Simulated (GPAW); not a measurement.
# The L₃ edge of Cu beside the emission into the same level

Copper (Cu) (space group Fm3̄m, No. 225), with a = 3.615 Å. The absorbing Cu atom has 12 Cu at 2.56 Å as nearest neighbours. The Cu L₃ edge was computed with LDA in GPAW, from dipole transitions into the empty bands. The core level stays filled, so the final states are those of the ground state. The lines are broadened by a Gaussian of 0.9 eV full width that widens to 3.5 eV at 25 eV.

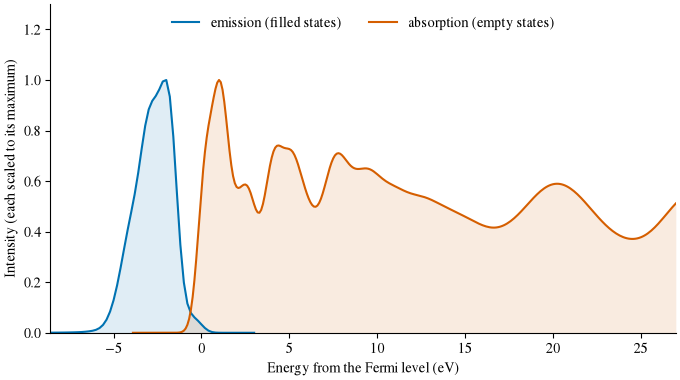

The emission is strongest 2.1 eV below the Fermi level, the absorption 1.0 eV above it. There is no gap on the mesh used, so the filled and empty parts meet. Both parts show d and s states of the Cu atom: emission the filled ones, absorption the empty ones. Small even ripples can come from the mesh. The L₂ edge, which follows at higher energy, isn't included. The missing core hole would change the absorption, in the first few eV most of all.

Measured cost of the runs behind these results (GPAW, LDA, Cu, 1 atom, cutoff 430 eV), all on 1 thread of Intel Xeon 6975P-C (Granite Rapids), shared host:

| run | k-mesh | spectrum's k-mesh | empty bands | wall time |
| --- | --- | --- | --- | --- |
| SCF | 12×12×12 | – | – | 5.6 s |
| core-level spectrum | 16×16×16 | 14×14×14 | 10 | 11 s |
